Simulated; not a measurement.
# Effective band structure of SnPt₃

SnPt₃ in the cubic space group Pm3̄m; a = 4.000 Å. Its primitive cell is four times as large as that of a simpler lattice with one atom a cell, if the elements that take turns on its sites are counted as one. Left: every level that holds over 1.5 % of a small-cell state at that k, drawn alike. Right: the same levels with an area in proportion to that share. Taken from an LDA calculation by the program (a plane-wave cutoff of 420 eV and 8 × 8 × 8 k-points). Zero is the Fermi level. Labels are those of the small cell's zone, taken as ideal.

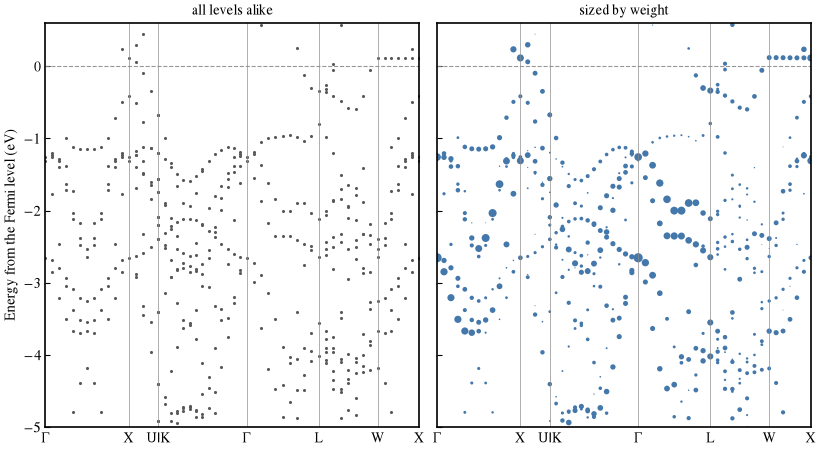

Levels that hold at least 0.8 of a state, those at one energy counted together, carry 20 % of the filled weight down to −5.0 eV, fragments under one half 51 %. Levels that share a state thus hold most of the filled weight in this range. Deeper bands aren't counted, and may be mixed less or more.

Spin–orbit coupling is left out; with Pt and Sn it would split and shift some states.

The run (SCF, states at listed k-points, bands and DOS, LDA, SnPt3, 4 atoms, k-mesh 8×8×8, cutoff 420 eV, dense mesh 12×12×12) took 13 s on 4 threads of Intel Xeon Platinum 8259CL at 2.50GHz (Skylake/Cascade Lake), shared host.
